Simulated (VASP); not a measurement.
# Which magnetic order does NbCrP take?, part 2 of 3

Wanted: the lowest of several collinear orders of NbCrP. The start is a computed cell from the Materials Project.

VASP 6.6.1, plane waves and PAW; the level of theory is named at each step.

Still holding for the runs below: The magnetic state follows from one typed start and may not be the lowest.

So far, largest spin moment in the PAW sphere (μB): step 2 (magnetic order, 12 atoms, start order ferro) 1.41.

## (3) Magnetic order, 12 atoms, start order antiferro

This step: PBE, spin-polarised, from moments of both signs; plane waves and PAW (Nb_sv, Cr_pv, P) (VASP 6.6.1).

INCAR

```
SYSTEM = NbCrP
PREC = Normal
ENCUT = 360
EDIFF = 1E-06
NELM = 150
ISMEAR = -1
SIGMA = 0.05
LREAL = .FALSE.
ALGO = Normal
GGA = PE
NBANDS = 76
ISPIN = 2
MAGMOM = 0 0 0 0 2.5 2.5 -2.5 -2.5 0 0 0 0
LASPH = .TRUE.
LMAXMIX = 4
LORBIT = 11
LWAVE = .FALSE.
LCHARG = .TRUE.
KPAR = 4
AMIX = 0.2
BMIX = 1E-04
AMIX_MAG = 0.8
BMIX_MAG = 1E-04
```

POSCAR

```
NbCrP
1.0
    6.2884547106      0.0000000000      0.0000000000
    0.0000000000      3.5360822200      0.0000000000
    0.0000000000      0.0000000000      7.4213666007
Nb Cr P
4 4 4
Direct
    0.5300557600      0.2500000000      0.8267057800
    0.0300557600      0.2500000000      0.6732942200
    0.9699442400      0.7500000000      0.3267057700
    0.4699442400      0.7500000000      0.1732942300
    0.3570215600      0.7500000000      0.5622066200
    0.1429784400      0.2500000000      0.0622066200
    0.8570215600      0.7500000000      0.9377933800
    0.6429784400      0.2500000000      0.4377933800
    0.2699073200      0.2500000000      0.3705804100
    0.7699073200      0.2500000000      0.1294195900
    0.7300926800      0.7500000000      0.6294195900
    0.2300926800      0.7500000000      0.8705804100
```

KPOINTS

```
Automatic mesh
0
Gamma
8 12 6
0 0 0
```

PAW data sets: Nb_sv, Cr_pv and P (PBE family, release 64).

On the command line:

```bash
$ mpirun -np 4 vasp_std
```

Output:

```text
[... set-up lines as in an earlier step ...]
 entering main loop
       N       E                     dE             d eps       ncg     rms          rms(c)
DAV:   1     0.130458471871E+04    0.13046E+04   -0.52638E+04 43840   0.134E+03
DAV:   2     0.205703257311E+02   -0.12840E+04   -0.12452E+04 42600   0.505E+02
DAV:   3    -0.107414930783E+03   -0.12799E+03   -0.12233E+03 66296   0.143E+02
DAV:   4    -0.117750088117E+03   -0.10335E+02   -0.10163E+02 64600   0.346E+01
DAV:   5    -0.118579370092E+03   -0.82928E+00   -0.82472E+00 74496   0.928E+00    0.368E+01
DAV:   6    -0.112601905733E+03    0.59775E+01   -0.44246E+01 56376   0.291E+01    0.174E+01
DAV:   7    -0.111084203643E+03    0.15177E+01   -0.21524E+01 64328   0.200E+01    0.178E+01
DAV:   8    -0.109414914560E+03    0.16693E+01   -0.10725E+01 56484   0.138E+01    0.668E+00
DAV:   9    -0.109361486192E+03    0.53428E-01   -0.81380E-01 65928   0.321E+00    0.343E+00
DAV:  10    -0.109333335952E+03    0.28150E-01   -0.21390E-01 53052   0.155E+00    0.114E+00
DAV:  11    -0.109330699933E+03    0.26360E-02   -0.43007E-02 63184   0.937E-01    0.777E-01
DAV:  12    -0.109330049190E+03    0.65074E-03   -0.19289E-02 53256   0.766E-01    0.293E-01
DAV:  13    -0.109330354745E+03   -0.30555E-03   -0.26561E-03 66568   0.254E-01    0.139E-01
DAV:  14    -0.109330279225E+03    0.75520E-04   -0.58897E-04 65464   0.111E-01    0.722E-02
DAV:  15    -0.109330289209E+03   -0.99843E-05   -0.10056E-04 63736   0.409E-02    0.212E-02
DAV:  16    -0.109330284959E+03    0.42499E-05   -0.30627E-05 53820   0.199E-02    0.132E-02
DAV:  17    -0.109330285375E+03   -0.41629E-06   -0.30009E-06 38776   0.907E-03
   1 F= -.10933029E+03 E0= -.10928377E+03  d E =-.930310E-01  mag=     0.0000
```

The job ended after 12 min (4 MPI ranks of AMD EPYC 7R43, shared host; peak memory 4.6 GiB).

From OUTCAR (step 3):

```text
 Found    140 irreducible k-points:

   NELECT =     120.0000    total number of electrons

 E-fermi :  11.9762

 spin component 1
 k-point     1 :       0.0000    0.0000    0.0000
  band No.  band energies     occupation
    ...
     56      11.1648      1.00000
     57      11.1925      1.00000
     58      11.4034      0.99999
     59      11.6616      0.99815
     60      11.7912      0.97588
     61      12.0546      0.17248
     62      12.1833      0.01565
     63      12.3147      0.00115
     64      12.3796      0.00031
     65      12.7014      0.00000
    ...

 k-point     2 :       0.1250    0.0000    0.0000
  band No.  band energies     occupation
    ...
     57      11.1261      1.00000
     58      11.5437      0.99982
     59      11.6407      0.99878
     60      11.8588      0.91279
     61      11.9585      0.58783
     62      12.2733      0.00262
     63      12.3666      0.00041
     64      12.3957      0.00023
     65      12.6117      0.00000
     66      12.7598      0.00000
    ...

 k-point     3 :       0.2500    0.0000    0.0000
  band No.  band energies     occupation
    ...
     56      11.0420      1.00000
     57      11.2433      1.00000
     58      11.4812      0.99995
     59      11.7086      0.99529
     60      11.7300      0.99278
     61      11.9870      0.44604
     62      12.3138      0.00117
     63      12.3550      0.00051
     64      12.5409      0.00001
     65      12.5608      0.00001
    ...

 k-point     4 :       0.3750    0.0000    0.0000
  band No.  band energies     occupation
    ...
     57      11.5104      0.99991
     58      11.5931      0.99953
     59      11.6309      0.99900
     60      11.7759      0.98212
     61      11.9485      0.63531
     62      12.1367      0.03881
     63      12.3631      0.00044
     64      12.3698      0.00038
     65      12.7030      0.00000
     66      12.7966      0.00000
    ...

  Total       -3.3208419     -3.3951950     -3.5427385      0.0000000      0.0000000      0.0000000
  in kB      -32.2410074    -32.9628781    -34.3953315      0.0000000      0.0000000      0.0000000
  external PRESSURE =     -33.1997390 kB  Pullay stress =       0.0000000 kB

 POSITION                                       TOTAL-FORCE (eV/Angst)
 -----------------------------------------------------------------------------------
      3.33323      0.88402      6.13529         0.127122     -0.000000      0.021583
      0.18900      0.88402      4.99676         0.127122      0.000000     -0.021583
      6.09945      2.65206      2.42460        -0.127122     -0.000000      0.021583
      2.95522      2.65206      1.28608        -0.127122      0.000000     -0.021583
      2.24511      2.65206      4.17234         0.045653     -0.000000     -0.342540
      0.89911      0.88402      0.46166        -0.045653     -0.000000     -0.342540
      5.38934      2.65206      6.95971         0.045653      0.000000      0.342540
      4.04334      0.88402      3.24903        -0.045653     -0.000000      0.342540
      1.69730      0.88402      2.75021         0.026980     -0.000000     -0.135833
      4.84153      0.88402      0.96047         0.026980     -0.000000      0.135833
      4.59115      2.65206      4.67115        -0.026980      0.000000      0.135833
      1.44693      2.65206      6.46090        -0.026980      0.000000     -0.135833
 -----------------------------------------------------------------------------------
    total drift:                                0.000244      0.000000     -0.000187

  FREE ENERGIE OF THE ION-ELECTRON SYSTEM (eV)
  ---------------------------------------------------
  free  energy   TOTEN  =      -109.3302853755 eV

  energy  without entropy=     -109.2372543336  energy(sigma->0) =     -109.28376985

 total charge
# of ion       s       p       d       tot
------------------------------------------
    1        2.150   6.022   2.480  10.652
    2        2.150   6.022   2.480  10.652
    3        2.150   6.022   2.480  10.652
    4        2.150   6.022   2.480  10.652
    5        0.325   6.363   4.324  11.013
    6        0.325   6.363   4.324  11.013
    7        0.325   6.363   4.324  11.013
    8        0.325   6.363   4.324  11.013
    9        0.989   1.524   0.000   2.513
   10        0.989   1.524   0.000   2.513
   11        0.989   1.524   0.000   2.513
   12        0.989   1.524   0.000   2.513
--------------------------------------------------
tot         13.859  55.637  27.216  96.712

 magnetization (x)
# of ion       s       p       d       tot
------------------------------------------
    1        0.001   0.001   0.008   0.009
    2       -0.001  -0.001  -0.008  -0.009
    3        0.001   0.001   0.008   0.009
    4       -0.001  -0.001  -0.008  -0.009
    5        0.014   0.018   1.176   1.208
    6        0.014   0.018   1.176   1.208
    7       -0.014  -0.018  -1.176  -1.208
    8       -0.014  -0.018  -1.176  -1.208
    9       -0.002  -0.008   0.000  -0.011
   10        0.002   0.008   0.000   0.011
   11        0.002   0.008   0.000   0.011
   12       -0.002  -0.008   0.000  -0.011
--------------------------------------------------
tot          0.000   0.000  -0.000  -0.000

[... 9 parts as in an earlier step ...]

[... 4 further parts left out ...]
```

Numbers from this step:

```
free energy (TOTEN)     : -109.3303 eV
energy at zero smearing : -109.2838 eV
Fermi energy            : 11.98 eV
```

Spin moment in the PAW sphere by atom:

```csv
atom,spin moment in the PAW sphere (μB)
Nb1,0.01
Nb2,-0.01
Nb3,0.01
Nb4,-0.01
Cr5,1.21
Cr6,1.21
Cr7,-1.21
Cr8,-1.21
P9,-0.01
P10,0.01
P11,0.01
P12,-0.01
```

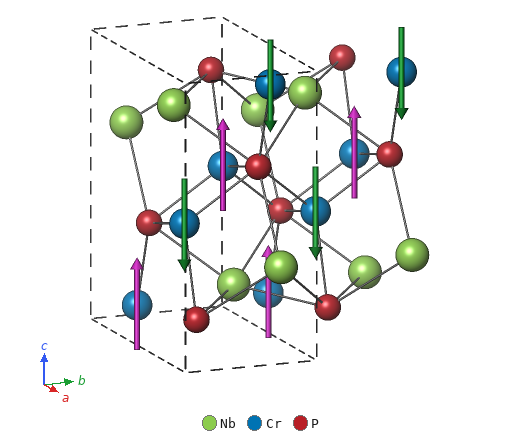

Spin moment in the PAW sphere as arrows, the longest 1.21 μB. Up and down stand for the sign. Arrows give size and sign along the axis of quantisation, drawn up and down the page. The two directions have two colours. 1×2×1 cells are drawn.

Force by atom:

```csv
atom,x (eV/Å),y (eV/Å),z (eV/Å),size
Nb1,0.127,0.000,0.022,0.129
Nb2,0.127,0.000,-0.022,0.129
Nb3,-0.127,0.000,0.022,0.129
Nb4,-0.127,0.000,-0.022,0.129
Cr5,0.046,0.000,-0.343,0.346
Cr6,-0.046,0.000,-0.343,0.346
Cr7,0.046,0.000,0.343,0.346
Cr8,-0.046,0.000,0.343,0.346
P9,0.027,0.000,-0.136,0.138
P10,0.027,0.000,0.136,0.138
P11,-0.027,0.000,0.136,0.138
P12,-0.027,0.000,-0.136,0.138
```

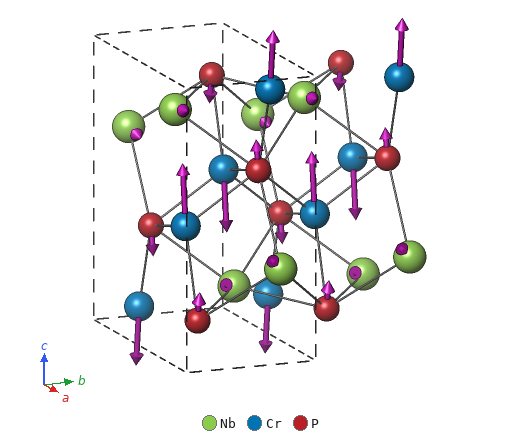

Force as arrows, the longest 0.346 eV/Å. 1×2×1 cells are drawn.

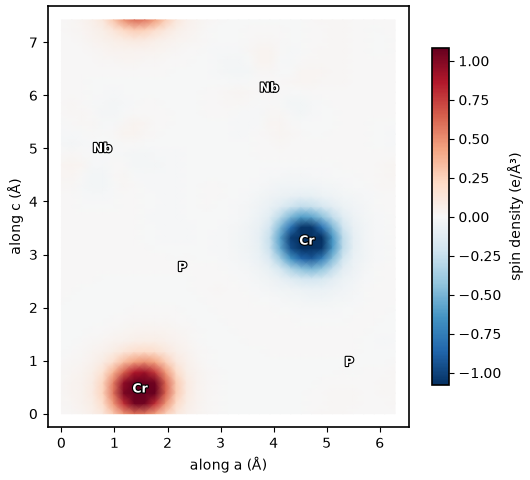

Spin density in the ac plane at fractional y = 0.250, with atoms of Nb and Cr and P within 0.2 Å of it. The map starts off the cell's origin, so that atoms lie inside it.

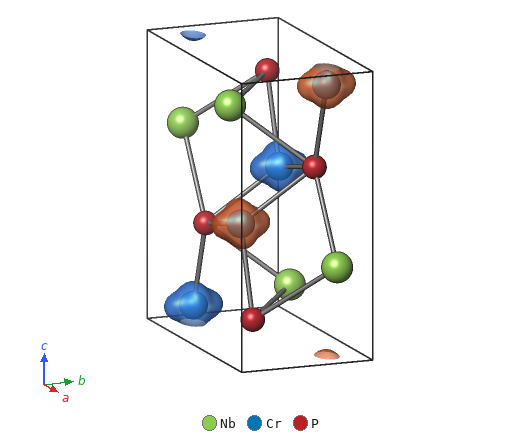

Surfaces of spin density = ±0.34 e/Å³, which hold about 50 % of the integral of its size. The two colours are the two signs.

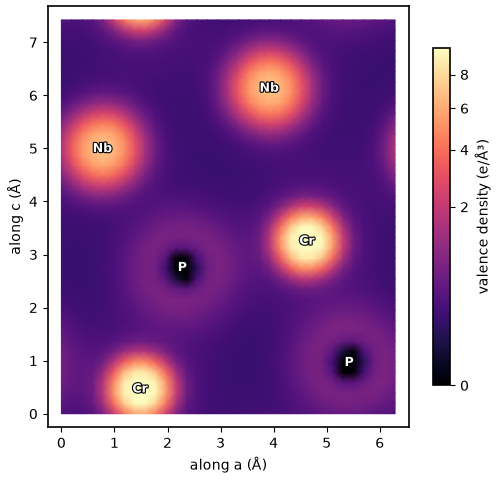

Valence density in the ac plane at fractional y = 0.250, with atoms of Nb and Cr and P within 0.2 Å of it. It is the smooth field of the valence electrons, not physical close to the nuclei. The map starts off the cell's origin, so that atoms lie inside it. The colour scale is stretched toward low values.

The largest moment at the end is 1.21 μB, and the moments of the cell sum to 0.00 μB.

## (4) Magnetic order, 12 atoms, start order antiferro (run 2)

Edit INCAR of step 3 so:

```diff
@@ -12,3 +12,3 @@
 ISPIN = 2
-MAGMOM = 0 0 0 0 2.5 2.5 -2.5 -2.5 0 0 0 0
+MAGMOM = 0 0 0 0 2.5 -2.5 -2.5 2.5 0 0 0 0
 LASPH = .TRUE.
@@ -17,3 +17,3 @@
 LWAVE = .FALSE.
-LCHARG = .TRUE.
+LCHARG = .FALSE.
 KPAR = 4
```

POSCAR is that of step 3.

KPOINTS is that of step 3.

On the command line:

```bash
$ mpirun -np 4 vasp_std
```

Output:

```text
[... set-up lines as in an earlier step ...]
 entering main loop
       N       E                     dE             d eps       ncg     rms          rms(c)
DAV:   1     0.130426607051E+04    0.13043E+04   -0.52643E+04 43872   0.134E+03
DAV:   2     0.204432982155E+02   -0.12838E+04   -0.12449E+04 42600   0.504E+02
DAV:   3    -0.107304044335E+03   -0.12775E+03   -0.12227E+03 66368   0.143E+02
DAV:   4    -0.117529872632E+03   -0.10226E+02   -0.10058E+02 64520   0.344E+01
[...]
DAV:  15    -0.109328540777E+03    0.69733E-05   -0.10332E-04 57416   0.388E-02    0.180E-02
DAV:  16    -0.109328537645E+03    0.31316E-05   -0.32694E-05 59884   0.204E-02    0.140E-02
DAV:  17    -0.109328537284E+03    0.36056E-06   -0.26037E-06 36940   0.727E-03
   1 F= -.10932854E+03 E0= -.10928365E+03  d E =-.897838E-01  mag=    -0.0000
```

Elapsed: 13 min, on 4 MPI ranks; peak memory 4.6 GiB; 50 min of CPU time.

From OUTCAR (step 4):

```text
  Total       -3.5024479     -3.2232351     -3.6032733     -0.0000000      0.0000000      0.0000000
  in kB      -34.0041631    -31.2933735    -34.9830449     -0.0000000      0.0000000      0.0000000
  external PRESSURE =     -33.4268605 kB  Pullay stress =       0.0000000 kB

 POSITION                                       TOTAL-FORCE (eV/Angst)
 -----------------------------------------------------------------------------------
      3.33323      0.88402      6.13529         0.128454      0.000000     -0.018332
      0.18900      0.88402      4.99676         0.128454     -0.000000      0.018332
      6.09945      2.65206      2.42460        -0.128454      0.000000     -0.018332
      2.95522      2.65206      1.28608        -0.128454      0.000000      0.018332
      2.24511      2.65206      4.17234        -0.049979     -0.000000     -0.281207
      0.89911      0.88402      0.46166         0.049979     -0.000000     -0.281207
      5.38934      2.65206      6.95971        -0.049979      0.000000      0.281207
      4.04334      0.88402      3.24903         0.049979     -0.000000      0.281207
      1.69730      0.88402      2.75021         0.121334      0.000000     -0.057269
      4.84153      0.88402      0.96047         0.121334      0.000000      0.057269
      4.59115      2.65206      4.67115        -0.121334      0.000000      0.057269
      1.44693      2.65206      6.46090        -0.121334     -0.000000     -0.057269
 -----------------------------------------------------------------------------------
    total drift:                                0.000244      0.000000     -0.000187

  FREE ENERGIE OF THE ION-ELECTRON SYSTEM (eV)
  ---------------------------------------------------
  free  energy   TOTEN  =      -109.3285372843 eV

  energy  without entropy=     -109.2387534414  energy(sigma->0) =     -109.28364536

 magnetization (x)
# of ion       s       p       d       tot
------------------------------------------
    1       -0.000   0.001  -0.005  -0.004
    2        0.000  -0.001   0.005   0.004
    3        0.000  -0.001   0.005   0.004
    4       -0.000   0.001  -0.005  -0.004
    5        0.011   0.015   1.163   1.190
    6       -0.011  -0.015  -1.163  -1.190
    7       -0.011  -0.015  -1.163  -1.190
    8        0.011   0.015   1.163   1.190
    9       -0.002  -0.005   0.000  -0.007
   10        0.002   0.005   0.000   0.007
   11       -0.002  -0.005   0.000  -0.007
   12        0.002   0.005   0.000   0.007
--------------------------------------------------
tot          0.000   0.000  -0.000  -0.000

[... 2 parts as in an earlier step ...]

[... 1 further part left out ...]
[key lines of the parts left out:]
E-fermi :  11.9473
```

The largest moment at the end is 1.19 μB, and the moments of the cell sum to 0.00 μB.

(Part 2 of 3 ends here.)

[Lines on the potential files, build, host, timing and source positions are cut from VASP's logs without a mark.]

[Logs are printed without paths, hosts, clocks, repeated set-up lines and the standing remarks that a program may print on its own settings, such as how far it seeks lower states.]

[Hosts, paths, dates, database ids (printed as entryN), source tags and the programs' standing remarks are cut or masked in the printed files.]

[Runs that stopped without an error message from VASP are left out.]

[In band tables of VASP the shares of atoms and orbitals are scaled to a sum of 1 inside the atoms' spheres.]
